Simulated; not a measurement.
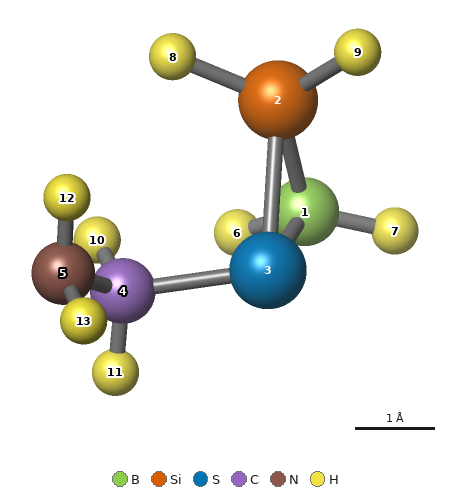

**Figure 1.** The starting structure (ball-and-stick view, seen at a tilt; atoms are numbered from 1 in the order of the input).

**Molecular dynamics of CH₈BNSSi**

The run: molecular dynamics of CH₈BNSSi. Method and program: UKS BLYP-d4/6-31G*.

The geometry comes from this level: PBE0-D4/def2-TZVP. Figures and captions count atoms from 1; the log counts them from 0 in places.

## Input file
```yaml
crystal:
  periodic: [false, false, false]
  atoms:
    - {symbol: B, position_ang: [-0.500163, -0.051985, 1.960962]}
    - {symbol: Si, position_ang: [-0.305786, -1.626836, 0.807539]}
    - {symbol: S, position_ang: [0.965639, 0.187388, 0.610470]}
    - {symbol: C, position_ang: [0.079451, 1.060114, -0.786868]}
    - {symbol: N, position_ang: [0.495914, 0.725275, -2.095825]}
    - {symbol: H, position_ang: [-1.392153, 0.716002, 1.740994]}
    - {symbol: H, position_ang: [-0.016894, -0.126356, 3.052588]}
    - {symbol: H, position_ang: [-0.956549, -1.794234, -0.521194]}
    - {symbol: H, position_ang: [0.587694, -2.784064, 1.063863]}
    - {symbol: H, position_ang: [-0.979707, 0.847867, -0.643005]}
    - {symbol: H, position_ang: [0.250425, 2.117964, -0.585608]}
    - {symbol: H, position_ang: [0.324796, -0.245588, -2.320065]}
    - {symbol: H, position_ang: [1.467834, 0.939652, -2.269154]}
basis:
  gaussian: {orbitals: "6-31G*"}
magnetization: {spin_polarized: true, initial_magnetization: 0}
hamiltonian: {xc: {name: BLYP}, dispersion: d4}
md: {timestep: 1 fs, n_steps: 20, ensemble: nvt_nose_hoover, temperature: 1000, initial_velocities: maxwell_boltzmann, seed: 235}
```

Hardware: 4 threads of Intel Xeon @ 2.90GHz, 15 GiB of memory available, shared host.

Run as:
```bash
dft run in.yaml --threads 4 --pin off --events-out ev --progress --plain --max-ram 10444MiB
```

## The program's output
```
Functional definition: BLYP
  name "BLYP"
  cite "Becke, Phys. Rev. A 38, 3098 (1988) doi:10.1103/PhysRevA.38.3098"
  cite "Lee, Yang & Parr, Phys. Rev. B 37, 785 (1988) doi:10.1103/PhysRevB.37.785"
  parameter beta = 0.0042
  parameter a = 0.04918
  parameter b = 0.132
  parameter c = 0.2533
  parameter d = 0.349
  exchange = b88_x(beta = beta)
  correlation = lyp_c(a = a, b = b, c = c, d = d)
1264 factors; their error is unknown
mean field evaluation 1: about -22033.0001 eV, gradient 4.5e1 eV
mean field evaluation 2: about -21974.4427 eV, gradient 9.5e1 eV
mean field evaluation 4: about -22042.5836 eV, gradient 8.8e0 eV
mean field evaluation 8: about -22043.1039 eV, gradient 3.7e-1 eV
mean field evaluation 16: about -22043.0099 eV, gradient 9.6e-4 eV
mean field -22043.00987444 eV, -810.0656715969 hartree, gradient 2.8e-5 eV, S^2 0.000000; 0 other end points of the search recorded, 0 dependent functions left out
the calculation of the forces begins
reference -22043.01022288 eV, -810.0656844019 hartree; 28, 28 occupied and 71, 71 virtual orbitals, 1264 factors
md step     0: t =     0.00 fs  T =  1000.0 K  F+E_penalty+E_count = -22043.73177235 eV  E_kin = 1.421860 eV  conserved = -22042.30991236 eV  (34 SCF iters)
these checks for a lower state are left out or cut short: starts, cluster_reference, orbital_swaps, neighbouring_geometries, increment
1264 factors; their error is unknown
mean field -22042.93816973 eV, -810.0630364975 hartree, gradient 1.5e-5 eV, S^2 0.000000; 0 other end points of the search recorded, 0 dependent functions left out
[... from here on the field's lines of each further geometry are left out, up to the last ...]
md step     1: t =     1.00 fs  T =   952.0 K  F+E_penalty+E_count = -22043.66160903 eV  E_kin = 1.353578 eV  conserved = -22042.30803248 eV  (31 SCF iters, 5 dispersion substeps)
md step     2: t =     2.00 fs  T =   861.1 K  F+E_penalty+E_count = -22043.52936353 eV  E_kin = 1.224331 eV  conserved = -22042.30504872 eV  (32 SCF iters, 5 dispersion substeps)
md step     3: t =     3.00 fs  T =   757.5 K  F+E_penalty+E_count = -22043.38029447 eV  E_kin = 1.077055 eV  conserved = -22042.30330188 eV  (31 SCF iters, 5 dispersion substeps)
md step     4: t =     4.00 fs  T =   662.1 K  F+E_penalty+E_count = -22043.24358440 eV  E_kin = 0.941363 eV  conserved = -22042.30237108 eV  (31 SCF iters, 5 dispersion substeps)
md step     5: t =     5.00 fs  T =   586.0 K  F+E_penalty+E_count = -22043.13477670 eV  E_kin = 0.833209 eV  conserved = -22042.30185475 eV  (32 SCF iters, 5 dispersion substeps)
md step     6: t =     6.00 fs  T =   535.8 K  F+E_penalty+E_count = -22043.06280943 eV  E_kin = 0.761771 eV  conserved = -22042.30151428 eV  (32 SCF iters, 5 dispersion substeps)
md step     7: t =     7.00 fs  T =   515.8 K  F+E_penalty+E_count = -22043.03392598 eV  E_kin = 0.733325 eV  conserved = -22042.30132264 eV  (31 SCF iters, 5 dispersion substeps)
md step     8: t =     8.00 fs  T =   526.5 K  F+E_penalty+E_count = -22043.04994746 eV  E_kin = 0.748551 eV  conserved = -22042.30243450 eV  (31 SCF iters, 5 dispersion substeps)
md step     9: t =     9.00 fs  T =   556.0 K  F+E_penalty+E_count = -22043.09355644 eV  E_kin = 0.790608 eV  conserved = -22042.30438747 eV  (31 SCF iters, 5 dispersion substeps)
md step    10: t =    10.00 fs  T =   586.3 K  F+E_penalty+E_count = -22043.13664484 eV  E_kin = 0.833699 eV  conserved = -22042.30488162 eV  (32 SCF iters, 5 dispersion substeps)
md step    11: t =    11.00 fs  T =   609.7 K  F+E_penalty+E_count = -22043.16931345 eV  E_kin = 0.866846 eV  conserved = -22042.30499315 eV  (32 SCF iters, 5 dispersion substeps)
md step    12: t =    12.00 fs  T =   622.2 K  F+E_penalty+E_count = -22043.18750793 eV  E_kin = 0.884697 eV  conserved = -22042.30601429 eV  (31 SCF iters, 5 dispersion substeps)
md step    13: t =    13.00 fs  T =   615.3 K  F+E_penalty+E_count = -22043.17702516 eV  E_kin = 0.874877 eV  conserved = -22042.30609884 eV  (32 SCF iters, 5 dispersion substeps)
md step    14: t =    14.00 fs  T =   588.2 K  F+E_penalty+E_count = -22043.13628145 eV  E_kin = 0.836300 eV  conserved = -22042.30472575 eV  (32 SCF iters, 5 dispersion substeps)
md step    15: t =    15.00 fs  T =   553.9 K  F+E_penalty+E_count = -22043.08514816 eV  E_kin = 0.787597 eV  conserved = -22042.30311742 eV  (32 SCF iters, 5 dispersion substeps)
md step    16: t =    16.00 fs  T =   530.0 K  F+E_penalty+E_count = -22043.04905011 eV  E_kin = 0.753572 eV  conserved = -22042.30189347 eV  (32 SCF iters, 5 dispersion substeps)
md step    17: t =    17.00 fs  T =   529.6 K  F+E_penalty+E_count = -22043.04742614 eV  E_kin = 0.753061 eV  conserved = -22042.30168372 eV  (33 SCF iters, 5 dispersion substeps)
md step    18: t =    18.00 fs  T =   554.0 K  F+E_penalty+E_count = -22043.08266908 eV  E_kin = 0.787774 eV  conserved = -22042.30321028 eV  (33 SCF iters, 5 dispersion substeps)
md step    19: t =    19.00 fs  T =   589.2 K  F+E_penalty+E_count = -22043.13292636 eV  E_kin = 0.837814 eV  conserved = -22042.30455399 eV  (33 SCF iters, 5 dispersion substeps)
the calculation of the forces begins
reference -22042.47050362 eV, -810.0458500848 hartree; 28, 28 occupied and 71, 71 virtual orbitals, 1264 factors
1264 factors; their error is unknown
mean field -22042.47014956 eV, -810.0458370733 hartree, gradient 3.3e-5 eV, S^2 0.000000; 1 other end points of the search recorded, 0 dependent functions left out
the calculation of the forces begins
reference -22042.47050362 eV, -810.0458500848 hartree; 28, 28 occupied and 71, 71 virtual orbitals, 1264 factors
md step    20: t =    20.00 fs  T =   623.3 K  F+E_penalty+E_count = -22043.17942293 eV  E_kin = 0.886190 eV  conserved = -22042.30394109 eV  (34 SCF iters, 5 dispersion substeps)
```

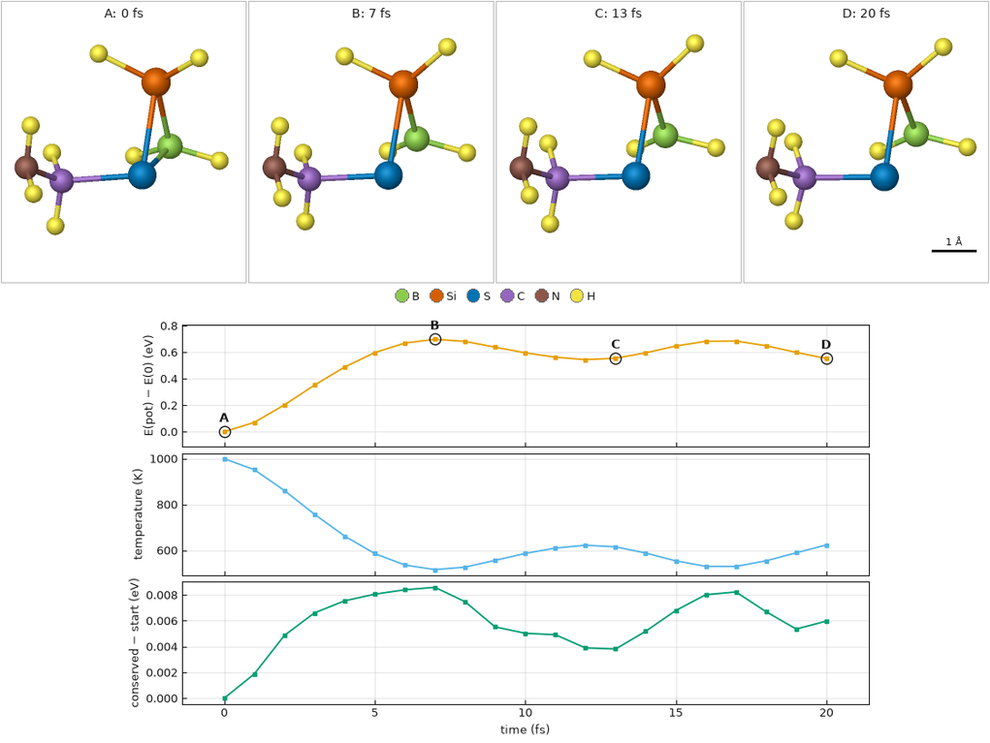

**Figure 2.** Frames of the molecular dynamics (ball-and-stick, seen at a tilt) above the curves, on which the letters mark them. The trajectory kept here has 21 frames over 20 fs. The temperature starts at 1000 K, ranges from 516 to 1000 K and averages 582 K over the second half. The potential energy ends 0.552 eV above its first value. The conserved quantity stays within 0.0086 eV. After an unweighted best fit of the last frame on the first, the root-mean-square displacement is 0.21 Å, and H9 has moved furthest (0.35 Å).

```
Total energy: -22043.17977699 eV, -810.0719154004 hartree
Atom 0 at    -0.835156    -0.204100     2.165367 Å, force     0.517317    -0.050908    -0.430981 eV/Å
Atom 1 at    -0.291351    -1.546942     0.828754 Å, force    -0.873204     0.608306    -0.430338 eV/Å
Atom 2 at     1.123034     0.186301     0.518049 Å, force    -0.586826    -0.281536     0.840606 eV/Å
Atom 3 at    -0.012668     1.026113    -0.755016 Å, force     1.686203    -1.422154    -2.558336 eV/Å
Atom 4 at     0.501055     0.747692    -2.133489 Å, force    -1.372325    -0.262458     0.450337 eV/Å
Atom 5 at    -1.613400     0.694203     1.887244 Å, force     0.419305    -0.289393     0.476620 eV/Å
Atom 6 at    -0.138631    -0.399482     3.142006 Å, force    -0.552222     0.482503     0.076222 eV/Å
Atom 7 at    -0.948436    -1.661440    -0.530349 Å, force     0.130792    -0.195032     0.185720 eV/Å
Atom 8 at     0.169035    -2.866555     1.274969 Å, force     0.591279    -0.378284    -0.008651 eV/Å
Atom 9 at    -1.013297     0.606119    -0.766851 Å, force    -0.472116     0.309728     0.661335 eV/Å
Atom 10 at     0.094992     2.085055    -0.652964 Å, force    -0.400411     0.930839     0.684251 eV/Å
Atom 11 at     0.481302    -0.265331    -2.326276 Å, force    -0.128609     0.130421     0.093347 eV/Å
Atom 12 at     1.464396     1.012196    -2.209200 Å, force     1.040817     0.417968    -0.040129 eV/Å
Dipole moment:     0.066868    -0.135913    -0.242281 e Å
```

## Trajectory as extended XYZ (Å, eV, eV/Å), 8 of the 21 frames kept, from step=0 to step=20
```
13
Properties=species:S:1:pos:R:3:forces:R:3 step=0 time_fs=0.0 energy=-22043.73177 temperature=1000.0
B    -0.5002   -0.0520    1.9610   -0.2152   0.0999   0.3458
Si   -0.3058   -1.6268    0.8075   -0.4014  -0.5541   0.1439
S     0.9656    0.1874    0.6105    1.0565   0.0337   0.4352
C     0.0795    1.0601   -0.7869   -0.2947   0.3201  -0.1505
N     0.4959    0.7253   -2.0958   -0.3474   0.3452  -0.4450
H    -1.3922    0.7160    1.7410   -0.1021   0.0810   0.0099
H    -0.0169   -0.1264    3.0526    0.0101   0.0034   0.1372
H    -0.9565   -1.7942   -0.5212   -0.0372  -0.0326  -0.2050
H     0.5877   -2.7841    1.0639    0.1423  -0.1545  -0.0169
H    -0.9797    0.8479   -0.6430   -0.3343  -0.0171  -0.0265
H     0.2504    2.1180   -0.5856    0.0343   0.3410   0.0145
H     0.3248   -0.2456   -2.3201   -0.0800  -0.5627  -0.1379
H     1.4678    0.9397   -2.2692    0.5690   0.0967  -0.1046
13
Properties=species:S:1:pos:R:3:forces:R:3 step=3 time_fs=3.0 energy=-22043.38029 temperature=757.5
B    -0.5420   -0.1076    1.9514   -0.3874   0.8477   0.8672
Si   -0.2984   -1.5964    0.8238   -0.9649  -0.9094  -1.0314
S     0.9826    0.1889    0.5867    1.0997  -0.1258   0.9768
C     0.0878    1.0343   -0.7996   -1.5635   1.8587   1.8627
N     0.4993    0.7282   -2.0846   -0.8819  -0.9466  -1.1403
H    -1.4395    0.6703    1.8481   -0.1268   0.2373  -0.3435
H    -0.0893   -0.1742    3.0406    0.3967  -0.0779   0.4376
H    -0.9733   -1.7537   -0.5140    0.0726  -0.0209   0.0406
H     0.4331   -2.8167    1.1016    0.6044  -0.6489   0.1425
H    -0.9767    0.8854   -0.5597   -0.1528  -0.6541  -0.6237
H     0.1340    2.1117   -0.4863    0.6905  -0.3049  -0.7245
H     0.2917   -0.2846   -2.2876    0.6643   1.0606  -0.0762
H     1.4629    0.9995   -2.2253    0.5489  -0.3158  -0.3879
13
Properties=species:S:1:pos:R:3:forces:R:3 step=6 time_fs=6.0 energy=-22043.06281 temperature=535.8
B    -0.5871   -0.1561    1.9493   -0.6245   1.9429   2.1824
Si   -0.2938   -1.5692    0.8370   -0.6083  -2.5732  -1.8373
S     1.0026    0.1901    0.5656    1.0691  -0.2252   1.3444
C     0.0853    1.0211   -0.7996   -2.2123   1.8853   2.4265
N     0.4982    0.7270   -2.0801    0.7567   0.9321  -1.2178
H    -1.4953    0.6425    1.9268    0.1981   0.0447  -0.4961
H    -0.1309   -0.2281    3.0605    0.3256  -0.0668  -0.0317
H    -0.9840   -1.7152   -0.5043    0.1495  -0.0375   0.1357
H     0.3248   -2.8955    1.1493    0.2889   0.1307  -0.0105
H    -0.9864    0.8698   -0.5281    0.1600  -0.8078  -0.9001
H     0.0744    2.0857   -0.4454    0.9381  -0.1002  -0.9066
H     0.3091   -0.2540   -2.2650    0.4785  -0.3283  -0.4630
H     1.4950    1.0311   -2.2119   -0.9194  -0.7966  -0.2258
13
Properties=species:S:1:pos:R:3:forces:R:3 step=9 time_fs=9.0 energy=-22043.09356 temperature=556.0
B    -0.6369   -0.1895    1.9645   -0.5193   2.3203   2.9799
Si   -0.2911   -1.5498    0.8447   -0.2151  -3.6609  -2.0122
S     1.0254    0.1907    0.5481    0.9107  -0.2874   1.5631
C     0.0676    1.0205   -0.7834   -1.2782   0.3030   0.7674
N     0.5005    0.7307   -2.0828   -0.4065   0.8603  -0.7162
H    -1.5358    0.6199    1.9639    0.2633   0.0429  -0.4823
H    -0.1453   -0.2872    3.0788    0.1220   0.0276  -0.3704
H    -0.9828   -1.6803   -0.4848    0.0946  -0.1007  -0.0441
H     0.2427   -2.9639    1.1960    0.0971   0.8857  -0.2030
H    -0.9865    0.7879   -0.5696   -0.0964  -0.4302  -0.5433
H     0.0914    2.0572   -0.4774    0.5484   0.8815  -0.3641
H     0.3666   -0.2464   -2.2792    0.0887  -0.7723  -0.3644
H     1.4680    1.0028   -2.2192    0.3904  -0.0699  -0.2105
13
Properties=species:S:1:pos:R:3:forces:R:3 step=11 time_fs=11.0 energy=-22043.16931 temperature=609.7
B    -0.6726   -0.2016    1.9874   -0.2359   1.8761   2.6767
Si   -0.2897   -1.5429    0.8463   -0.1731  -3.4076  -1.7869
S     1.0421    0.1907    0.5387    0.7215  -0.2974   1.5918
C     0.0502    1.0223   -0.7686   -0.3379  -0.1725  -0.4583
N     0.5013    0.7363   -2.0873   -1.2593  -0.8480  -0.7989
H    -1.5506    0.6070    1.9655    0.0527   0.2641  -0.3853
H    -0.1478   -0.3259    3.0752    0.0753   0.1115  -0.1834
H    -0.9770   -1.6614   -0.4728    0.0151  -0.1497  -0.2306
H     0.1935   -2.9713    1.2186    0.1706   0.9100  -0.2330
H    -0.9891    0.7106   -0.6256   -0.1842   0.0644  -0.1412
H     0.1312    2.0730   -0.5199    0.0310   0.6249  -0.0907
H     0.4108   -0.2779   -2.3071   -0.0622   0.5984   0.1471
H     1.4582    0.9754   -2.2338    1.1865   0.4258  -0.1070
13
Properties=species:S:1:pos:R:3:forces:R:3 step=14 time_fs=14.0 energy=-22043.13628 temperature=588.2
B    -0.7274   -0.2081    2.0388    0.0751   0.8518   1.3469
Si   -0.2882   -1.5409    0.8444   -0.5066  -1.7457  -1.3483
S     1.0686    0.1900    0.5282    0.3177  -0.2840   1.4436
C     0.0228    1.0243   -0.7500    0.7140   0.1543  -1.7138
N     0.4976    0.7406   -2.0985    0.7058  -0.6507  -1.0102
H    -1.5714    0.6090    1.9421   -0.1501   0.4821  -0.1511
H    -0.1456   -0.3750    3.0624    0.1055   0.2344   0.4226
H    -0.9679   -1.6442   -0.4724   -0.0327  -0.1984  -0.3266
H     0.1346   -2.9232    1.2369    0.4950   0.1591  -0.0740
H    -1.0030    0.6059   -0.7153    0.1214   0.8210   0.4084
H     0.1859    2.1263   -0.5889   -0.7772  -0.7824   0.1641
H     0.4696   -0.2807   -2.3360   -0.4058   0.6786   0.4107
H     1.5069    0.9618   -2.2579   -0.6622   0.2801   0.4276
13
Properties=species:S:1:pos:R:3:forces:R:3 step=17 time_fs=17.0 energy=-22043.04743 temperature=529.6
B    -0.7818   -0.2074    2.1011    0.1270   0.3165   0.1715
Si   -0.2883   -1.5441    0.8382   -1.0014   0.2690  -1.0941
S     1.0960    0.1885    0.5216   -0.1429  -0.2863   1.1627
C     0.0003    1.0269   -0.7436    1.3501  -0.4171  -2.5381
N     0.4973    0.7417   -2.1153    0.8867   1.0985  -0.1861
H    -1.6009    0.6480    1.9064    0.2126   0.0791   0.1976
H    -0.1361   -0.4037    3.0823   -0.1211   0.3853   0.5043
H    -0.9605   -1.6439   -0.4977    0.0565  -0.2093  -0.0857
H     0.1186   -2.8639    1.2498    0.8176  -0.8495   0.1812
H    -1.0092    0.5676   -0.7712    0.0701   0.9551   0.7321
H     0.1782    2.1243   -0.6429   -0.9325  -0.5514   0.5245
H     0.4953   -0.2395   -2.3344   -0.4954  -1.0708   0.0243
H     1.5132    0.9741   -2.2495   -0.8274   0.2808   0.4059
13
Properties=species:S:1:pos:R:3:forces:R:3 step=20 time_fs=20.0 energy=-22043.17942 temperature=623.3
B    -0.8352   -0.2041    2.1654    0.5173  -0.0509  -0.4310
Si   -0.2914   -1.5469    0.8288   -0.8732   0.6083  -0.4303
S     1.1230    0.1863    0.5180   -0.5868  -0.2815   0.8406
C    -0.0127    1.0261   -0.7550    1.6862  -1.4222  -2.5583
N     0.5011    0.7477   -2.1335   -1.3723  -0.2625   0.4503
H    -1.6134    0.6942    1.8872    0.4193  -0.2894   0.4766
H    -0.1386   -0.3995    3.1420   -0.5522   0.4825   0.0762
H    -0.9484   -1.6614   -0.5303    0.1308  -0.1950   0.1857
H     0.1690   -2.8666    1.2750    0.5913  -0.3783  -0.0087
H    -1.0133    0.6061   -0.7669   -0.4721   0.3097   0.6613
H     0.0950    2.0851   -0.6530   -0.4004   0.9308   0.6843
H     0.4813   -0.2653   -2.3263   -0.1286   0.1304   0.0933
H     1.4644    1.0122   -2.2092    1.0408   0.4180  -0.0401
```

## Results in brief

| quantity | value |
| --- | --- |
| outcome | finished |
| mean temperature over the second half | 582 K |
| trajectory | 20 steps, 20 fs |
| ensemble | nvt_nose_hoover |
| temperature in the input | 1000 K |
| time step | 1 fs |
| potential energy (last step) | −22043.1798 eV |
| mean-field energy (last step) | −22042.4705 eV |
| dispersion energy (last step) | −0.7093 eV |
| SCF solution under orbital rotations (last step) | stable |
| largest force (length of the vector) (last step) | 3.378 eV/Å |
| dipole moment (last step) | 1.37 D |
| wall time | 33 s (CPU time 2 min) |
| peak memory | 0.57 GiB |

## Remarks

So short a trajectory is not equilibrated. The temperature stays far from the 1000 K of the thermostat over the second half: the run isn't equilibrated.
